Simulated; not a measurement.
# C3H8AlClO: a spread of methods and bases

Aim: run C3H8AlClO under a spread of inputs, and see what each costs and gives.

Method: the settings change from run to run; program: unnamed code, Gaussian basis.

### Step 1. The relaxed structure

An earlier PBE0-D4 in a triple-zeta def2 set relaxation fixed the geometry.

14 atoms, charge 0, spin multiplicity 1.

Atoms are counted from 1 here; the program's logs count them from 0.

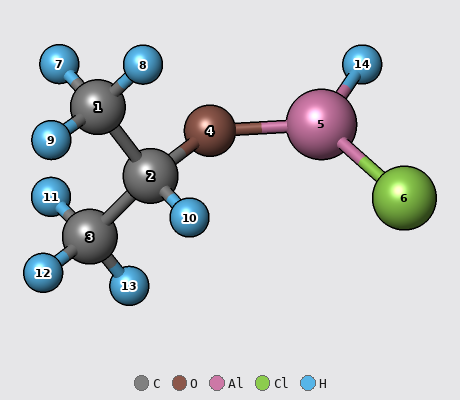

The geometry (carbon grey, oxygen brown, aluminium pink, chlorine green, hydrogen blue); atoms are numbered from 1 in the order of the file.

### Step 2. wB97X-V/def2-SVP

Contents of in.yaml:

```yaml
crystal:
  periodic: [false, false, false]
  atoms:
    - {symbol: C, position_ang: [0.108934, -1.649543, -0.091385]}
    - {symbol: C, position_ang: [0.312604, -0.148531, -0.130072]}
    - {symbol: C, position_ang: [0.502464, 0.364898, -1.542913]}
    - {symbol: O, position_ang: [-0.814273, 0.484128, 0.441326]}
    - {symbol: Al, position_ang: [-1.100524, 1.463030, 1.767308]}
    - {symbol: Cl, position_ang: [0.508666, 1.985127, 3.007482]}
    - {symbol: H, position_ang: [-0.785391, -1.921985, -0.657309]}
    - {symbol: H, position_ang: [-0.015843, -1.996430, 0.936615]}
    - {symbol: H, position_ang: [0.966964, -2.167971, -0.525682]}
    - {symbol: H, position_ang: [1.207341, 0.100422, 0.458349]}
    - {symbol: H, position_ang: [-0.381247, 0.141436, -2.145803]}
    - {symbol: H, position_ang: [1.371079, -0.103644, -2.011489]}
    - {symbol: H, position_ang: [0.654537, 1.446322, -1.543996]}
    - {symbol: H, position_ang: [-2.548211, 1.973542, 2.066270]}
basis:
  gaussian: {orbitals: def2-SVP}
hamiltonian: {xc: {name: wB97X-V}}
output: {forces: true}
```

Launch:

```bash
dft run in.yaml --threads 2 --pin off --events-out ev --progress --plain --max-ram 32768MiB --backend cpu
```

Output (excerpt; [...] marks lines left out):

```text
Functional definition: wB97X-V
  name "wB97X-V"
  cite "Mardirossian & Head-Gordon, Phys. Chem. Chem. Phys. 16, 9904 (2014) doi:10.1039/C3CP54374A"
  cite "Becke, J. Chem. Phys. 107, 8554 (1997) doi:10.1063/1.475007"
  cite "Vydrov & Van Voorhis, J. Chem. Phys. 133, 244103 (2010) doi:10.1063/1.3521275"
[...]
      + integral(e_c_pw_opposite_spin*poly(b97_u_opposite, cos0, cos1)) + vv10(b, c)
1297 factors; integrals over basis functions are off by at most 1.6e-3 eV
367 factors; integrals over basis functions are off by at most 9.0e-6 eV
[...]
mean field -24397.17622579 eV, -896.5796892976 hartree, gradient 3.8e-5 eV, S^2 0.000000; 0 other end points of the search recorded, 0 dependent functions left out
[...]
reference -24397.17622363 eV, -896.5796892185 hartree; 32, 32 occupied and 100, 100 virtual orbitals, 1297 factors
Total energy: -24397.17622363 eV, -896.5796892185 hartree
Atom 0 at     0.108934    -1.649543    -0.091385 Å, force     0.047520     0.057155     0.000070 eV/Å
Atom 1 at     0.312604    -0.148531    -0.130072 Å, force    -0.162719    -0.025003    -0.082303 eV/Å
Atom 2 at     0.502464     0.364898    -1.542913 Å, force     0.031062    -0.028070     0.059786 eV/Å
Atom 3 at    -0.814273     0.484128     0.441326 Å, force     0.028472    -0.193967    -0.272899 eV/Å
Atom 4 at    -1.100524     1.463030     1.767308 Å, force    -0.241066     0.310146     0.376739 eV/Å
Atom 5 at     0.508666     1.985127     3.007482 Å, force     0.086101     0.013229     0.043956 eV/Å
Atom 6 at    -0.785391    -1.921985    -0.657309 Å, force    -0.288502    -0.080342    -0.171716 eV/Å
Atom 7 at    -0.015843    -1.996430     0.936615 Å, force    -0.050372    -0.109668     0.331294 eV/Å
Atom 8 at     0.966964    -2.167971    -0.525682 Å, force     0.266996    -0.180201    -0.130690 eV/Å
Atom 9 at     1.207341     0.100422     0.458349 Å, force     0.270298     0.080410     0.185708 eV/Å
Atom 10 at    -0.381247     0.141436    -2.145803 Å, force    -0.284252    -0.064062    -0.182966 eV/Å
Atom 11 at     1.371079    -0.103644    -2.011489 Å, force     0.275968    -0.136232    -0.162182 eV/Å
Atom 12 at     0.654537     1.446322    -1.543996 Å, force     0.038499     0.349571     0.000844 eV/Å
Atom 13 at    -2.548211     1.973542     2.066270 Å, force    -0.018004     0.007033     0.004360 eV/Å
Dipole moment:     0.017950    -0.148302    -0.207957 e Å
```

Wall time 13 s (2 threads, shared host); peak memory 0.5 GiB.

Largest force 0.544 eV/Å, dipole 1.23 D.

### Step 3. B3LYP5/pcseg-2

Set apart from the defaults: unrestricted orbitals, atoms shaken by 0.03 Å.

Contents of in.yaml:

```yaml
crystal:
  periodic: [false, false, false]
  atoms:
    - {symbol: C, position_ang: [0.062372, -1.663062, -0.076589]}
    - {symbol: C, position_ang: [0.296623, -0.153728, -0.125249]}
    - {symbol: C, position_ang: [0.469961, 0.369645, -1.541039]}
    - {symbol: O, position_ang: [-0.791315, 0.485717, 0.503776]}
    - {symbol: Al, position_ang: [-1.084096, 1.491071, 1.767626]}
    - {symbol: Cl, position_ang: [0.537248, 1.998473, 2.998881]}
    - {symbol: H, position_ang: [-0.802816, -1.909867, -0.628807]}
    - {symbol: H, position_ang: [-0.034707, -2.025127, 0.971024]}
    - {symbol: H, position_ang: [0.926083, -2.127665, -0.497022]}
    - {symbol: H, position_ang: [1.198892, 0.106195, 0.480752]}
    - {symbol: H, position_ang: [-0.352474, 0.108116, -2.131570]}
    - {symbol: H, position_ang: [1.391920, -0.101868, -1.983179]}
    - {symbol: H, position_ang: [0.632877, 1.503420, -1.571415]}
    - {symbol: H, position_ang: [-2.515689, 1.965207, 2.028606]}
basis:
  gaussian: {orbitals: pcseg-2}
magnetization: {spin_polarized: true, initial_magnetization: 0}
hamiltonian: {xc: {name: B3LYP5}}
output: {forces: true}
```

The command is unchanged.

Output (excerpt; [...] marks lines left out):

```text
Functional definition: B3LYP5
  name "B3LYP5"
  cite "Stephens, Devlin, Chabalowski & Frisch, J. Phys. Chem. 98, 11623 (1994) doi:10.1021/j100096a001"
  cite "Becke, Phys. Rev. A 38, 3098 (1988) doi:10.1103/PhysRevA.38.3098"
  cite "Lee, Yang & Parr, Phys. Rev. B 37, 785 (1988) doi:10.1103/PhysRevB.37.785"
  cite "Vosko, Wilk & Nusair, Can. J. Phys. 58, 1200 (1980) doi:10.1139/p80-159"
[...]
1597 factors; their error is unknown
[...]
mean field -24409.25064645 eV, -897.0234160729 hartree, gradient 1.4e-5 eV, S^2 0.000000; 0 other end points of the search recorded, 0 dependent functions left out
[...]
reference -24409.25098903 eV, -897.0234286623 hartree; 32, 32 occupied and 268, 268 virtual orbitals, 1597 factors
Total energy: -24409.25098903 eV, -897.0234286623 hartree
Atom 0 at     0.062372    -1.663062    -0.076589 Å, force     0.827205     0.710557     1.364278 eV/Å
[...]
Atom 4 at    -1.084096     1.491071     1.767626 Å, force     0.050708     0.337599     0.604671 eV/Å
Atom 5 at     0.537248     1.998473     2.998881 Å, force     0.070752     0.114542     0.135473 eV/Å
Atom 6 at    -0.802816    -1.909867    -0.628807 Å, force    -1.003569    -0.404149    -0.603755 eV/Å
Atom 7 at    -0.034707    -2.025127     0.971024 Å, force    -0.043509     0.301308    -0.651771 eV/Å
Atom 8 at     0.926083    -2.127665    -0.497022 Å, force     0.537567    -0.643696    -0.405136 eV/Å
Atom 9 at     1.198892     0.106195     0.480752 Å, force    -0.288377    -0.349892    -0.537694 eV/Å
Atom 10 at    -0.352474     0.108116    -2.131570 Å, force    -1.317659    -0.265154    -0.982760 eV/Å
Atom 11 at     1.391920    -0.101868    -1.983179 Å, force    -0.826476     0.456019     0.285945 eV/Å
Atom 12 at     0.632877     1.503420    -1.571415 Å, force    -0.317562    -1.539297     0.118106 eV/Å
Atom 13 at    -2.515689     1.965207     2.028606 Å, force    -0.361929     0.200151     0.132509 eV/Å
Dipole moment:    -0.024324    -0.149557    -0.261079 e Å
```

Wall time 25 s (2 threads, shared host); peak memory 1.2 GiB.

Largest force 2.777 eV/Å, dipole 1.45 D, ⟨S²⟩ 0.000.

### Step 4. B3LYP/cc-pVTZ

Options: density fitting with cc-pVTZ-jkfit, D3(BJ) dispersion.

Contents of in.yaml:

```yaml
crystal:
  periodic: [false, false, false]
  atoms:
    - {symbol: C, position_ang: [0.108934, -1.649543, -0.091385]}
    - {symbol: C, position_ang: [0.312604, -0.148531, -0.130072]}
    - {symbol: C, position_ang: [0.502464, 0.364898, -1.542913]}
    - {symbol: O, position_ang: [-0.814273, 0.484128, 0.441326]}
    - {symbol: Al, position_ang: [-1.100524, 1.463030, 1.767308]}
    - {symbol: Cl, position_ang: [0.508666, 1.985127, 3.007482]}
    - {symbol: H, position_ang: [-0.785391, -1.921985, -0.657309]}
    - {symbol: H, position_ang: [-0.015843, -1.996430, 0.936615]}
    - {symbol: H, position_ang: [0.966964, -2.167971, -0.525682]}
    - {symbol: H, position_ang: [1.207341, 0.100422, 0.458349]}
    - {symbol: H, position_ang: [-0.381247, 0.141436, -2.145803]}
    - {symbol: H, position_ang: [1.371079, -0.103644, -2.011489]}
    - {symbol: H, position_ang: [0.654537, 1.446322, -1.543996]}
    - {symbol: H, position_ang: [-2.548211, 1.973542, 2.066270]}
basis:
  gaussian: {orbitals: cc-pVTZ, fitting: {mean_field: cc-pVTZ-jkfit}}
hamiltonian: {xc: {name: B3LYP}, dispersion: d3bj}
output: {forces: true}
```

The command is unchanged.

Output (excerpt; [...] marks lines left out):

```text
Functional definition: B3LYP
  name "B3LYP"
  cite "Stephens, Devlin, Chabalowski & Frisch, J. Phys. Chem. 98, 11623 (1994) doi:10.1021/j100096a001"
  cite "Becke, Phys. Rev. A 38, 3098 (1988) doi:10.1103/PhysRevA.38.3098"
  cite "Lee, Yang & Parr, Phys. Rev. B 37, 785 (1988) doi:10.1103/PhysRevB.37.785"
  cite "Vosko, Wilk & Nusair, Can. J. Phys. 58, 1200 (1980) doi:10.1139/p80-159"
[...]
798 factors; integrals over basis functions are off by at most 7.4e-1 eV
[...]
mean field -24415.55059084 eV, -897.2549347588 hartree, gradient 3.9e-5 eV, S^2 0.000000; 0 other end points of the search recorded, 0 dependent functions left out
[...]
reference -24415.55092566 eV, -897.2549470634 hartree; 32, 32 occupied and 268, 268 virtual orbitals, 798 factors
Total energy: -24416.08115314 eV, -897.2744325636 hartree
[...]
Atom 4 at    -1.100524     1.463030     1.767308 Å, force    -0.338908     0.167350     0.140378 eV/Å
Atom 5 at     0.508666     1.985127     3.007482 Å, force     0.199022     0.064645     0.152702 eV/Å
Atom 6 at    -0.785391    -1.921985    -0.657309 Å, force     0.049583     0.010199     0.036100 eV/Å
Atom 7 at    -0.015843    -1.996430     0.936615 Å, force     0.002936     0.016047    -0.057354 eV/Å
Atom 8 at     0.966964    -2.167971    -0.525682 Å, force    -0.048493     0.019124     0.025299 eV/Å
Atom 9 at     1.207341     0.100422     0.458349 Å, force    -0.070688    -0.017980    -0.044188 eV/Å
Atom 10 at    -0.381247     0.141436    -2.145803 Å, force     0.051599     0.018182     0.031123 eV/Å
Atom 11 at     1.371079    -0.103644    -2.011489 Å, force    -0.046273     0.030396     0.017123 eV/Å
Atom 12 at     0.654537     1.446322    -1.543996 Å, force    -0.011006    -0.058905    -0.003920 eV/Å
Atom 13 at    -2.548211     1.973542     2.066270 Å, force     0.061561    -0.020827    -0.011545 eV/Å
Dipole moment:     0.014216    -0.143984    -0.203124 e Å
```

It took 11 s on 2 threads, shared host; peak memory 0.65 GiB.

Largest force 0.403 eV/Å, dipole 1.20 D.

### Step 5. revPBE0/6-31G

Options: atoms shaken by 0.08 Å, density fitting with def2-universal-jkfit, high accuracy.

Contents of in.yaml:

```yaml
crystal:
  periodic: [false, false, false]
  atoms:
    - {symbol: C, position_ang: [0.187029, -1.608117, -0.088015]}
    - {symbol: C, position_ang: [0.251374, -0.079823, -0.197924]}
    - {symbol: C, position_ang: [0.449779, 0.360155, -1.625801]}
    - {symbol: O, position_ang: [-0.895183, 0.516219, 0.387038]}
    - {symbol: Al, position_ang: [-1.063014, 1.483602, 1.704768]}
    - {symbol: Cl, position_ang: [0.603167, 1.942307, 2.975158]}
    - {symbol: H, position_ang: [-0.715957, -2.068276, -0.625653]}
    - {symbol: H, position_ang: [0.042108, -2.099845, 0.739733]}
    - {symbol: H, position_ang: [0.718300, -2.027105, -0.632051]}
    - {symbol: H, position_ang: [1.221679, 0.177068, 0.420098]}
    - {symbol: H, position_ang: [-0.381891, 0.120258, -2.137347]}
    - {symbol: H, position_ang: [1.323602, -0.140454, -2.058817]}
    - {symbol: H, position_ang: [0.610359, 1.389219, -1.377323]}
    - {symbol: H, position_ang: [-2.598718, 2.013642, 2.086983]}
basis:
  gaussian: {orbitals: 6-31G, fitting: {mean_field: def2-universal-jkfit}}
hamiltonian: {xc: {name: revPBE0}}
accuracy: high
```

Launched as before.

Output (excerpt; [...] marks lines left out):

```text
Functional definition: revPBE0
  name "revPBE0"
  cite "Zhang & Yang, Phys. Rev. Lett. 80, 890 (1998) doi:10.1103/PhysRevLett.80.890"
  cite "Adamo & Barone, J. Chem. Phys. 110, 6158 (1999) doi:10.1063/1.478522"
  cite "Perdew, Burke & Ernzerhof, Phys. Rev. Lett. 77, 3865 (1996) doi:10.1103/PhysRevLett.77.3865"
[...]
702 factors; integrals over basis functions are off by at most 9.5e-2 eV
[...]
mean field -24399.20104627 eV, -896.6541000780 hartree, gradient 1.8e-8 eV, S^2 0.000000; 0 other end points of the search recorded, 0 dependent functions left out
reference -24399.20105019 eV, -896.6541002221 hartree; 32, 32 occupied and 46, 46 virtual orbitals, 702 factors
Total energy: -24399.20105019 eV, -896.6541002221 hartree
```

It took 4.6 s on 2 threads, shared host.

### Step 6. rPW86-PBE/def2-mTZVPP

Options: density fitting with def2-universal-jkfit.

Contents of in.yaml:

```yaml
crystal:
  periodic: [false, false, false]
  atoms:
    - {symbol: C, position_ang: [0.108934, -1.649543, -0.091385]}
    - {symbol: C, position_ang: [0.312604, -0.148531, -0.130072]}
    - {symbol: C, position_ang: [0.502464, 0.364898, -1.542913]}
    - {symbol: O, position_ang: [-0.814273, 0.484128, 0.441326]}
    - {symbol: Al, position_ang: [-1.100524, 1.463030, 1.767308]}
    - {symbol: Cl, position_ang: [0.508666, 1.985127, 3.007482]}
    - {symbol: H, position_ang: [-0.785391, -1.921985, -0.657309]}
    - {symbol: H, position_ang: [-0.015843, -1.996430, 0.936615]}
    - {symbol: H, position_ang: [0.966964, -2.167971, -0.525682]}
    - {symbol: H, position_ang: [1.207341, 0.100422, 0.458349]}
    - {symbol: H, position_ang: [-0.381247, 0.141436, -2.145803]}
    - {symbol: H, position_ang: [1.371079, -0.103644, -2.011489]}
    - {symbol: H, position_ang: [0.654537, 1.446322, -1.543996]}
    - {symbol: H, position_ang: [-2.548211, 1.973542, 2.066270]}
basis:
  gaussian: {orbitals: def2-mTZVPP, fitting: {mean_field: def2-universal-jkfit}}
hamiltonian: {xc: {name: rPW86-PBE}}
output: {forces: true}
```

The command is unchanged.

Output (excerpt; [...] marks lines left out):

```text
Functional definition: rPW86-PBE
  name "rPW86-PBE"
  cite "Murray, Lee & Langreth, J. Chem. Theory Comput. 5, 2754 (2009) doi:10.1021/ct900365q"
  cite "Perdew, Burke & Ernzerhof, Phys. Rev. Lett. 77, 3865 (1996) doi:10.1103/PhysRevLett.77.3865"
  parent pbe
[...]
702 factors; integrals over basis functions are off by at most 8.7e-1 eV
[...]
mean field -24442.55835127 eV, -898.2474516480 hartree, gradient 6.6e-5 eV, S^2 0.000000; 0 other end points of the search recorded, 0 dependent functions left out
[...]
reference -24442.55848061 eV, -898.2474564013 hartree; 32, 32 occupied and 138, 138 virtual orbitals, 702 factors
Total energy: -24442.55848061 eV, -898.2474564013 hartree
Atom 0 at     0.108934    -1.649543    -0.091385 Å, force    -0.023178    -0.265545     0.014959 eV/Å
Atom 1 at     0.312604    -0.148531    -0.130072 Å, force     0.621345    -0.186425    -0.088108 eV/Å
[...]
Atom 4 at    -1.100524     1.463030     1.767308 Å, force    -0.455096     0.357600     0.379875 eV/Å
Atom 5 at     0.508666     1.985127     3.007482 Å, force     0.363651     0.138647     0.308933 eV/Å
Atom 6 at    -0.785391    -1.921985    -0.657309 Å, force    -0.138507    -0.066574    -0.083570 eV/Å
Atom 7 at    -0.015843    -1.996430     0.936615 Å, force    -0.023885    -0.072710     0.154452 eV/Å
Atom 8 at     0.966964    -2.167971    -0.525682 Å, force     0.130393    -0.102795    -0.064239 eV/Å
Atom 9 at     1.207341     0.100422     0.458349 Å, force     0.147129     0.034506     0.088080 eV/Å
Atom 10 at    -0.381247     0.141436    -2.145803 Å, force    -0.129260    -0.023919    -0.113865 eV/Å
Atom 11 at     1.371079    -0.103644    -2.011489 Å, force     0.138296    -0.062375    -0.092896 eV/Å
Atom 12 at     0.654537     1.446322    -1.543996 Å, force     0.023564     0.169133    -0.020422 eV/Å
Atom 13 at    -2.548211     1.973542     2.066270 Å, force    -0.031262     0.000386    -0.009174 eV/Å
Dipole moment:     0.013687    -0.160681    -0.227495 e Å
```

Wall time 9 s (2 threads, shared host); peak memory 0.3 GiB.

Largest force 0.708 eV/Å, dipole 1.34 D.

### Step 7. SPW92/def2-TZVP

Options: atoms shaken by 0.08 Å, relativity set to scalar.

Contents of in.yaml:

```yaml
crystal:
  periodic: [false, false, false]
  atoms:
    - {symbol: C, position_ang: [0.214748, -1.676313, -0.123659]}
    - {symbol: C, position_ang: [0.281925, -0.061237, -0.223343]}
    - {symbol: C, position_ang: [0.442599, 0.268626, -1.406181]}
    - {symbol: O, position_ang: [-0.905132, 0.350960, 0.452362]}
    - {symbol: Al, position_ang: [-1.050015, 1.468821, 1.717134]}
    - {symbol: Cl, position_ang: [0.334881, 2.086044, 3.046652]}
    - {symbol: H, position_ang: [-0.814197, -1.940745, -0.684084]}
    - {symbol: H, position_ang: [-0.082718, -1.924259, 0.818991]}
    - {symbol: H, position_ang: [0.888274, -2.124356, -0.467024]}
    - {symbol: H, position_ang: [1.204932, -0.017686, 0.350201]}
    - {symbol: H, position_ang: [-0.369141, -0.024799, -2.209796]}
    - {symbol: H, position_ang: [1.369898, -0.184150, -2.030591]}
    - {symbol: H, position_ang: [0.762677, 1.563618, -1.400366]}
    - {symbol: H, position_ang: [-2.605033, 1.986108, 2.021367]}
basis:
  gaussian: {orbitals: def2-TZVP}
hamiltonian: {xc: {name: SPW92}, pseudopotentials: {relativity: scalar}}
output: {forces: true}
```

The command is unchanged.

Output (excerpt; [...] marks lines left out):

```text
Functional definition: SPW92
  name "SPW92"
  cite "Dirac, Proc. Camb. Phil. Soc. 26, 376 (1930) doi:10.1017/S0305004100016108"
  cite "Slater, Phys. Rev. 81, 385 (1951) doi:10.1103/PhysRev.81.385"
  cite "Perdew & Wang, Phys. Rev. B 45, 13244 (1992) doi:10.1103/PhysRevB.45.13244"
[...]
1558 factors; their error is unknown
[...]
mean field -24342.46134658 eV, -894.5689545740 hartree, gradient 2.2e-5 eV, S^2 0.000000; 0 other end points of the search recorded, 0 dependent functions left out
[...]
reference -24342.46139626 eV, -894.5689563996 hartree; 32, 32 occupied and 214, 214 virtual orbitals, 1558 factors
Total energy: -24342.46139626 eV, -894.5689563996 hartree
Relativity: scalar
Atom 0 at     0.214748    -1.676313    -0.123659 Å, force   -13.104823     8.239994     1.418272 eV/Å
Atom 1 at     0.281925    -0.061237    -0.223343 Å, force    -1.770604    -8.228221    12.871003 eV/Å
[...]
Atom 4 at    -1.050015     1.468821     1.717134 Å, force    -2.345570    -0.167898    -0.580543 eV/Å
Atom 5 at     0.334881     2.086044     3.046652 Å, force     1.071960     0.277540     0.618035 eV/Å
Atom 6 at    -0.814197    -1.940745    -0.684084 Å, force     2.003722     0.363839     0.534378 eV/Å
Atom 7 at    -0.082718    -1.924259     0.818991 Å, force    -0.265865    -0.771116     3.201413 eV/Å
Atom 8 at     0.888274    -2.124356    -0.467024 Å, force    10.693659    -6.822426    -5.316505 eV/Å
Atom 9 at     1.204932    -0.017686     0.350201 Å, force     0.440285     1.209551     0.943297 eV/Å
Atom 10 at    -0.369141    -0.024799    -2.209796 Å, force     0.673359     1.007361     1.511118 eV/Å
Atom 11 at     1.369898    -0.184150    -2.030591 Å, force    -1.426088     0.778728     1.837595 eV/Å
Atom 12 at     0.762677     1.563618    -1.400366 Å, force    -1.213665    -3.073182    -0.722098 eV/Å
Atom 13 at    -2.605033     1.986108     2.021367 Å, force     0.938850    -0.318625    -0.251345 eV/Å
Dipole moment:     0.267487    -0.139222    -0.220008 e Å
```

Run time: 6 s. Hardware: 2 threads, shared host; peak memory 0.38 GiB.

Largest force 17.452 eV/Å, dipole 1.79 D.

[end of part 1 of 2]
